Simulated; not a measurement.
## Run report: MnGa4, single-point calculation

System: MnGa4 (5 atoms in the cell).
Method: DFT PBEsol, scalar-relativistic, plane waves, PAW, spin-polarised.

The structure derives from a Materials Project entry. It belongs to a series of runs on one base structure; here: mode 4 (53.5 1/cm) frozen in, largest displacement +0.090 A. Figures and captions count atoms from 1; the log counts them from 0 in places.

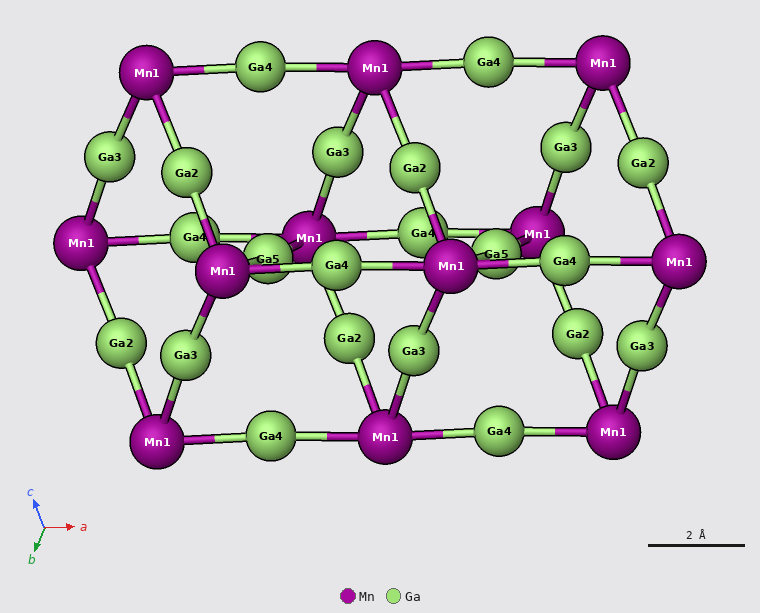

The structure (ball-and-stick view of the cell of the calculation, repeated 2 × 1 × 1, seen at an oblique angle; atoms are numbered from 1 in the order of the input). An atom can appear more than once, as a periodic image. Near neighbours in the periodic cell (some may lie outside the picture): Mn has 8 Ga at 2.39 Å; Ga has 2 Mn at 2.39 Å.

### The input
```yaml
crystal:
  lattice:
    - [-2.7547829047, 2.7547829047, 2.7547829047]
    - [2.7547829047, -2.7547829047, 2.7547829047]
    - [2.7547829047, 2.7547829047, -2.7547829047]
  atoms:
    - { symbol: Mn, position: [0.0, 0.0, 0.0], spin: 0.62 }
    - { symbol: Ga, position: [0.0200064837, 0.0200064837, 0.5133376558] }
    - { symbol: Ga, position: [-0.0200064837, 0.4933311721, 0.0] }
    - { symbol: Ga, position: [0.4933311721, -0.0200064837, 0.0] }
    - { symbol: Ga, position: [0.5066688279, 0.5066688279, 0.4866623442] }
basis:
  ecutwfc: 420
kpoints:
  mp_grid: { grid: [12, 12, 12] }
hamiltonian:
  xc: pbesol
scf:
  occupations: { method: gaussian, width: 0.15 }
output:
  forces: true
  stress: true
  eigenvalues: true
  populations: true
magnetization:
  spin_polarized: true
```

Run on 2 threads of Intel Xeon (Sapphire Rapids), 64 GiB of memory available, shared host.

Launched with:
```bash
dft run input.yaml --threads 2 --pin off --max-ram 5120MiB --backend cpu --events-out ev --progress --plain --runs-dir out
```

### What the program printed
```
Engine: dft, x86_64-unknown-linux-gnu
Pseudopotentials: kind: paw
Pseudopotential: Mn, paw, valence charge 15, recommended cutoff 420 eV (normal), Mn.paw
Pseudopotential: Ga, paw, valence charge 13, recommended cutoff 420 eV (normal), Ga.paw
Functional definition: PBEsol
  exchange = pbesol_x
  correlation = pbesol_c
Crystal: 5 atoms, lattice volume = 83.622 Å³
Basis set: ecut = 420 eV, 1601 PW (Γ), exchange–correlation on 64×64×64 points (8 copies of the dense FFT grid, shifted against one another)
Bands: 41, of which v1, the nominal top of the filled ones, is band 34 counted from 1 (33 counted from 0)
Symmetry: 8 space group operations
Space group: I-42m (ITA 121), of the structure as read, at distance tolerance 4.4e-5 Å
Magnetic group: BNS 121.327 (UNI 987), of the structure as read, at distance tolerance 4.4e-5 Å
k-points: 163 of 1728 (time reversal used)
Non-local potential: Mn, projectors of the file, l = 0: 3, l = 1: 2, l = 2: 3, l = 3: 1
Non-local potential: Ga, projectors of the file, l = 0: 2, l = 1: 2, l = 2: 3, l = 3: 1
PAW form: soft (Blöchl's): semilocal exchange-correlation on the pseudo side does not see the compensation charge
PAW frozen core: Mn, regenerated for the run's functional, and the local potential with it (the file was generated under x = pbe(κ = 0.804, μ = 0.2195149727645171), c = pbe(β = 0.06672455060314922))
PAW frozen core: Ga, regenerated for the run's functional, and the local potential with it (the file was generated under x = pbe(κ = 0.804, μ = 0.2195149727645171), c = pbe(β = 0.06672455060314922))
PAW one-centre angular grid: Mn, 590 points (default); XC on 64 Gauss nodes
PAW one-centre angular grid: Ga, 590 points (default); XC on 64 Gauss nodes
Initial density: superposition of atomic densities (chi_scale 0.1, normalization cell)
Starting moments: Σ|m| = 0.62 μB on 1 of 5 sites
Initial wavefunctions: pseudopotential atomic-orbital guess
Functional: x = pbesol(κ = 0.804, μ = 0.12345679012345678), c = pbesol(β = 0.046)
SCF iter   1: F=—  HF=-18842.045297 eV  |F-HF|=—  |Δ(HF+E_count)|=         —  Δρ=2.95e-2 (↑2.95e-2 ↓2.52e-2)  dr2=2.98e0  dr2_m=3.38e-2  M=0.416 μB ∫|m|=0.497 μB  β_m=0.30  ethr=3.10e-3  ⟨swp⟩=5.7  Hψ=45414  notcnv=0  defer=2
Mixer restart at iter 1: flushing history
preconditioner: auto → Kerker (q_TF=auto, 2.629 Å⁻¹)  [metal: Δε(μ)=0.005 eV  Ē_g=13.947 eV  σ=0.150 eV  W_gap=0.02  n_scr=18 (ndim 8)  ℏωp=31.2 eV  f_vac=0.000  D(μ)=2.91/eV (n_scr^D=18)]
spin=Collinear: Kerker preconditioning applied to the charge; magnetization (m = ρ↑ − ρ↓) channel mixes plain (no charge-response kernel on spin).
SCF iter   2: F=—  HF=-18841.661581 eV  |F-HF|=—  |Δ(HF+E_count)|=   3.84e-1  Δρ=2.02e-2 (↑2.02e-2 ↓1.95e-2)  dr2=2.95e0  dr2_m=1.07e-2  M=0.528 μB ∫|m|=0.636 μB  β_m=0.49  ethr=3.10e-3  ⟨swp⟩=2.1  Hψ=17633  notcnv=0  defer=535
SCF iter   3: F=—  HF=-18842.433450 eV  |F-HF|=—  |Δ(HF+E_count)|=   7.72e-1  Δρ=1.75e-2 (↑1.75e-2 ↓1.60e-2)  dr2=2.42e0  dr2_m=5.61e-3  M=0.550 μB ∫|m|=0.668 μB  β_m=0.49  ethr=3.10e-3  ⟨swp⟩=2.4  Hψ=15710  notcnv=1  defer=534
SCF iter   4: F=—  HF=-18842.639005 eV  |F-HF|=—  |Δ(HF+E_count)|=   2.06e-1  Δρ=7.47e-3 (↑7.05e-3 ↓7.47e-3)  dr2=3.29e-1  dr2_m=5.52e-4  M=0.535 μB ∫|m|=0.660 μB  β_m=0.66  ethr=3.10e-3  ⟨swp⟩=3.0  Hψ=21319  notcnv=0  defer=511
SCF iter   5: F=—  HF=-18842.217876 eV  |F-HF|=—  |Δ(HF+E_count)|=   4.21e-1  Δρ=1.10e-2 (↑1.10e-2 ↓1.07e-2)  dr2=3.98e-1  dr2_m=1.98e-4  M=0.550 μB ∫|m|=0.691 μB  β_m=0.82  ethr=4.91e-4  ⟨swp⟩=2.5  Hψ=25638  notcnv=0  defer=535
SCF iter   6: F=—  HF=-18842.471901 eV  |F-HF|=—  |Δ(HF+E_count)|=   2.54e-1  Δρ=7.56e-3 (↑7.56e-3 ↓6.70e-3)  dr2=1.91e-1  dr2_m=1.86e-4  M=0.560 μB ∫|m|=0.713 μB  β_m=0.91  ethr=4.91e-4  ⟨swp⟩=2.9  Hψ=21852  notcnv=0  defer=537
SCF iter   7: F=—  HF=-18842.522059 eV  |F-HF|=—  |Δ(HF+E_count)|=   5.02e-2  Δρ=4.83e-4 (↑4.77e-4 ↓4.83e-4)  dr2=1.07e-3  dr2_m=2.16e-6  M=0.578 μB ∫|m|=0.745 μB  β_m=0.95  ethr=2.85e-4  ⟨swp⟩=2.1  Hψ=18955  notcnv=0  defer=560
SCF iter   8: F=—  HF=-18842.522548 eV  |F-HF|=—  |Δ(HF+E_count)|=   4.88e-4  Δρ=2.44e-4 (↑1.66e-4 ↓2.44e-4)  dr2=1.45e-4  dr2_m=2.43e-6  M=0.577 μB ∫|m|=0.745 μB  β_m=0.98  ethr=1.59e-6  ⟨swp⟩=2.5  Hψ=24195  notcnv=0  defer=550
SCF iter   9: F=—  HF=-18842.522524 eV  |F-HF|=—  |Δ(HF+E_count)|=   2.40e-5  Δρ=2.61e-4 (↑2.61e-4 ↓1.83e-4)  dr2=1.97e-4  dr2_m=1.26e-6  M=0.578 μB ∫|m|=0.748 μB  β_m=0.99  ethr=2.17e-7  ⟨swp⟩=2.0  Hψ=24490  notcnv=0  defer=553
SCF iter  10: F=—  HF=-18842.522535 eV  |F-HF|=—  |Δ(HF+E_count)|=   1.08e-5  Δρ=1.01e-4 (↑1.01e-4 ↓8.44e-5)  dr2=3.57e-5  dr2_m=6.03e-8  M=0.578 μB ∫|m|=0.748 μB  β_m=0.99  ethr=2.17e-7  ⟨swp⟩=2.0  Hψ=14931  notcnv=0  defer=553
SCF iter  11: F=—  HF=-18842.522537 eV  |F-HF|=—  |Δ(HF+E_count)|=   2.64e-6  Δρ=3.25e-5 (↑3.25e-5 ↓2.83e-5)  dr2=3.43e-6  dr2_m=3.66e-9  M=0.578 μB ∫|m|=0.748 μB  β_m=0.87  ethr=5.32e-8  ⟨swp⟩=2.0  Hψ=15021  notcnv=0  defer=553
SCF iter  12: F=—  HF=-18842.522538 eV  |F-HF|=—  |Δ(HF+E_count)|=   2.12e-7  Δρ=2.34e-6 (↑1.16e-6 ↓2.34e-6)  dr2=1.20e-8  dr2_m=3.37e-10  M=0.578 μB ∫|m|=0.747 μB  β_m=0.94  ethr=5.11e-9  ⟨swp⟩=2.0  Hψ=15384  notcnv=0  defer=553
SCF iter  13: F=-18842.522538 eV  HF=-18842.522538 eV  |F-HF|=2.49e-9  |Δ(HF+E_count)|=   6.77e-9  Δρ=8.98e-7 (↑6.90e-7 ↓8.98e-7)  dr2=2.77e-9  dr2_m=8.92e-12  M=0.578 μB ∫|m|=0.747 μB  ethr=1.79e-11  ⟨swp⟩=8.0  Hψ=56438  notcnv=0
SCF 1 converged in 13 iterations: F = -18842.522538 eV  dr2 = 2.77e-9
  greatest PAW one-centre occupation: 1.000 electrons in one spin orbital (limit 2), on the Mn atom at site 0 (counted from 0), in its partial waves of l = 1
```

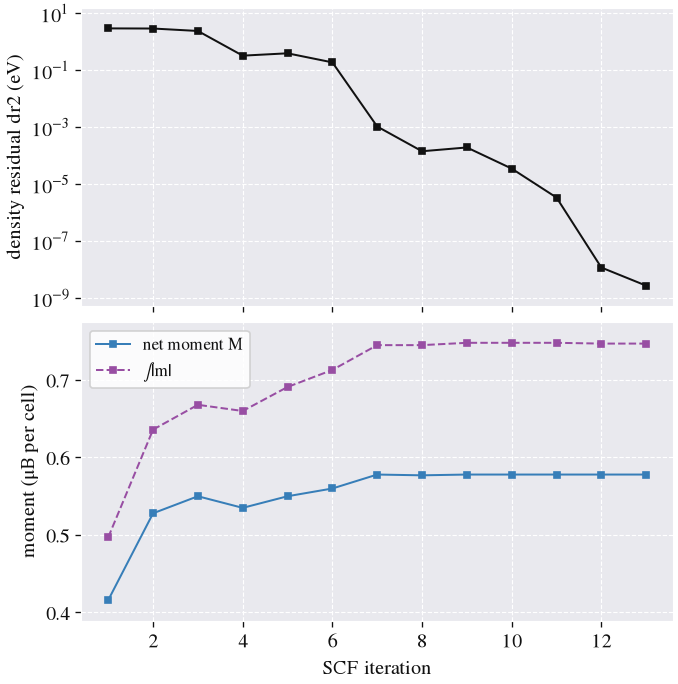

Convergence of the self-consistent field: density residual dr2 and magnetic moment against the SCF iteration. The residual falls almost steadily, with no more than small rises. The net moment goes from 0.4 to 0.6 μB per cell.

```
SCF converged after 13 iterations
Magnetization: 0.5781 μB (33.7890 up, 33.2110 down)
Absolute magnetization: 0.7424 μB (∫|ρ↑−ρ↓|, with the PAW one-centre terms)
Spin contamination: 0.0282 ħ² per cell (⟨S²⟩ above its minimum at these occupations)
Per-site moments (μB) at R_I (Å): [(0.5938176328626457, 0.9848062043584779), (-0.008350699685419537, 0.9848062043584779), (-0.008350699685419502, 0.9848062043584779), (-0.008350699685418937, 0.9848062043584779), (-0.00835069968541918, 0.9848062043584779)]
Free energy (F): -18842.522538 eV
Harris-Foulkes:  -18842.522538 eV  (|F-HF|=2.49e-9)
Internal energy: -18842.499340 eV  (E = F + TS)
E sigma→0 (E₀):  -18842.510939 eV
Entropy (-TS):   -0.023197 eV (-4.639 meV/atom)
Fermi energy:    11.343744 eV
--- Per-component energies (eV) ---
  E_band       = -361.556368
  E_kinetic    = 776.550537
  E_local      = -9639.998461  (includes V_loc(G=0)·N_el)
  E_nonlocal   = 1935.389681
  E_hartree    = 4437.701304
  E_xc         = -392.486221
  E_vxc        = -384.397961  (∫ρ·V_xc dr)
  E_paw        = -9057.330631  (= ΣΔE_a)
  E_vpaw       = -1924.499333  (= ΣTr[D̂ρ^β])
  E_aug_tail   = -0.000408  (compensation charges beyond the density's cutoff)
  E_ewald      = -6905.946703
  E_core_change = 3.621562  (= ΣΔE_core)
  E_smearing   = -0.023197  (= −TS)
  E_closure    = 0.000000  (closes the sum)
  Σ components = -18842.522538   (vs F -18842.522538, Δ=0.00e0)
--- Forces (eV/Å), atoms counted from 1 ---
  atom   1  Mn     0.00000000     0.00000000     0.00000000
  atom   2  Ga    -0.02705122    -0.02705122    -0.05410014
  atom   3  Ga    -0.02705122     0.02705122     0.05410014
  atom   4  Ga     0.02705122    -0.02705122     0.05410014
  atom   5  Ga     0.02705122     0.02705122    -0.05410014
  max |Σ_I F_I| component: 2.08e-17 eV/Å
--- Stress (GPa, compression-positive) ---
       -0.060720       0.000000      -0.000000
        0.000000      -0.060720       0.000000
       -0.000000       0.000000      -0.095333
  P = ⅓ Tr σ = -0.0723 GPa (-0.723 kbar)
--- Band table (eV; the first three rows and the last of 326) ---
  k-point 0 ↑: bands = ["-67.8558", "-36.7779", "-36.7767", "-36.7767", "-3.9538", "-3.9537", "-3.8689", "-3.8538", "-3.8524", "-3.7865", "-3.7796", "-3.7796", "-3.6269", "-3.6238", "-3.6238", "-3.6105", "-3.6048", "-3.6048", "-3.4828", "-3.4828", "-3.4818", "-3.3276", "-3.3273", "-3.3273", "0.1198", "7.2218", "7.2268", "7.2268", "9.4343", "9.4414", "9.4414", "9.8542", "9.8741", "10.1522", "10.1522", "10.2029", "12.7940", "12.7973", "12.7973", "14.9596", "15.5263"]
  k-point 1 ↑: bands = ["-67.8558", "-36.7780", "-36.7768", "-36.7767", "-3.9500", "-3.9454", "-3.8623", "-3.8494", "-3.8469", "-3.7885", "-3.7723", "-3.7721", "-3.6298", "-3.6239", "-3.6216", "-3.6156", "-3.6045", "-3.6035", "-3.4872", "-3.4848", "-3.4832", "-3.3400", "-3.3332", "-3.3321", "0.1890", "6.9765", "7.0890", "7.1753", "9.2277", "9.4209", "9.4318", "9.5752", "9.7297", "10.3286", "10.4140", "10.4982", "12.8577", "12.9565", "13.0022", "15.1897", "15.7025"]
  k-point 2 ↑: bands = ["-67.8558", "-36.7781", "-36.7771", "-36.7767", "-3.9393", "-3.9208", "-3.8458", "-3.8361", "-3.8283", "-3.7943", "-3.7518", "-3.7512", "-3.6377", "-3.6307", "-3.6226", "-3.6179", "-3.6015", "-3.6005", "-3.5004", "-3.4910", "-3.4874", "-3.3741", "-3.3502", "-3.3475", "0.3965", "6.3000", "6.7806", "7.0442", "8.8023", "9.3608", "9.3723", "9.3832", "9.5558", "10.6548", "10.8882", "10.9102", "13.0823", "13.2850", "13.4722", "15.7982", "16.0931"]
  k-point 162 ↓: bands = ["-67.1920", "-36.1327", "-36.1327", "-36.1280", "-3.9088", "-3.9088", "-3.9070", "-3.8016", "-3.8016", "-3.8009", "-3.6646", "-3.6646", "-3.6599", "-3.6219", "-3.6219", "-3.6150", "-3.5867", "-3.5867", "-3.5844", "-3.4975", "-3.4962", "-3.4604", "-3.3197", "-3.3192", "4.4201", "4.4201", "4.4283", "5.8350", "6.3280", "6.3724", "9.0948", "9.1036", "9.1036", "11.8222", "11.8245", "13.8805", "15.1387", "15.1520", "15.1520", "18.2382", "18.2382"]
--- Löwdin populations: 5 sites ---
  site symbol       q [e]    m [muB]
     0     Mn     14.5959     0.6338
     1     Ga     13.0676    -0.0130
     2     Ga     13.0676    -0.0130
     3     Ga     13.0676    -0.0130
     4     Ga     13.0676    -0.0130
  spilling = 0.001998 (of n_electrons = 67.000000)
```

### File populations.tsv
```
# site	symbol	l	j	q_up	q_dn
# orbitals = lowdin
# n_electrons = 67.000000
# spilling = 0.001998
0	Mn	0_3S	-	0.995995	0.996086
0	Mn	0_4S	-	0.164858	0.162988
0	Mn	1_3P	-	2.992932	2.992978
0	Mn	2_3D	-	3.461044	2.828989
1	Ga	0_4S	-	0.572673	0.582032
1	Ga	1_4P	-	0.964061	0.967820
1	Ga	2_3D	-	4.990553	4.990429
2	Ga	0_4S	-	0.572673	0.582032
2	Ga	1_4P	-	0.964061	0.967820
2	Ga	2_3D	-	4.990553	4.990429
3	Ga	0_4S	-	0.572673	0.582032
3	Ga	1_4P	-	0.964061	0.967820
3	Ga	2_3D	-	4.990553	4.990429
4	Ga	0_4S	-	0.572673	0.582032
4	Ga	1_4P	-	0.964061	0.967820
4	Ga	2_3D	-	4.990553	4.990429
```

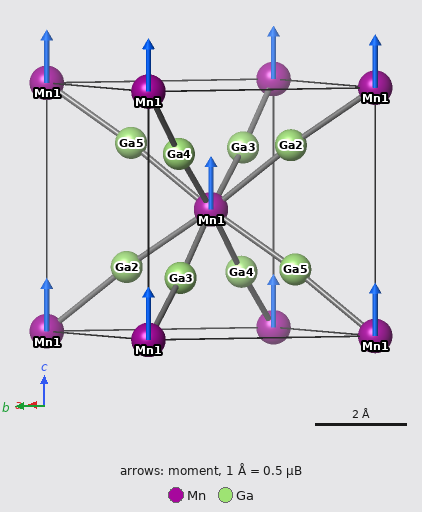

Magnetic moments of the sites as blue arrows (ball-and-stick view of the cell 2 times as large as that of the calculation, set on its symmetry axes, seen at an oblique angle; atoms are numbered from 1 in the order of the input); small moments hardly show. The run is collinear, so the axis drawn is arbitrary. Site moments: Mn1 (0.59 μB). They are counted near the atoms and needn't add up to the moment of the cell.

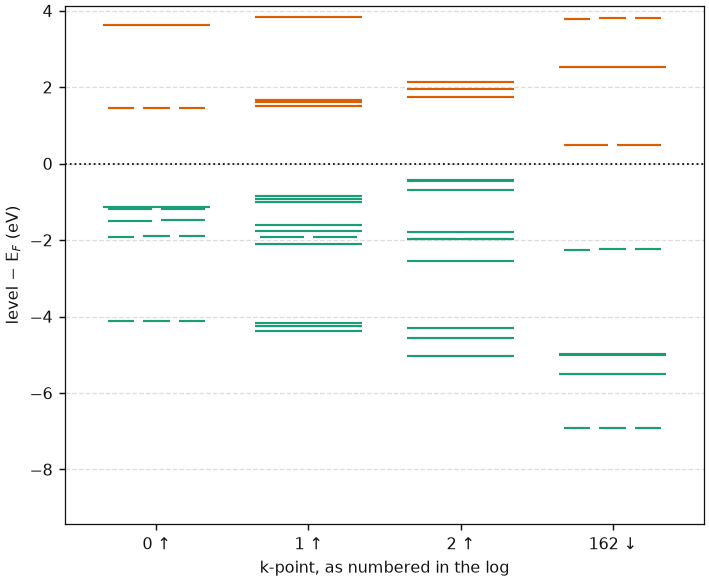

Kohn–Sham levels near the Fermi level (dotted) at the few k-points that the log prints; levels within 0.02 eV of each other stand side by side. The system is metallic on the full mesh.

### Results in brief

| quantity | value |
| --- | --- |
| outcome | converged |
| space group (tolerance 0.01 Å) | I-42m (121) |
| electrons treated | 67 |
| free energy | −18842.5225 eV |
| Fermi energy | 11.344 eV |
| gap on the k-point mesh | none (metallic) |
| net moment of the cell | 0.58 μB |
| integrated absolute moment | 0.74 μB |
| pressure | −0.07 GPa |
| largest force (length of the vector) | 0.066 eV/Å |
| wall time | 98 s (CPU time 3.1 min) |
| peak memory | 0.98 GiB |
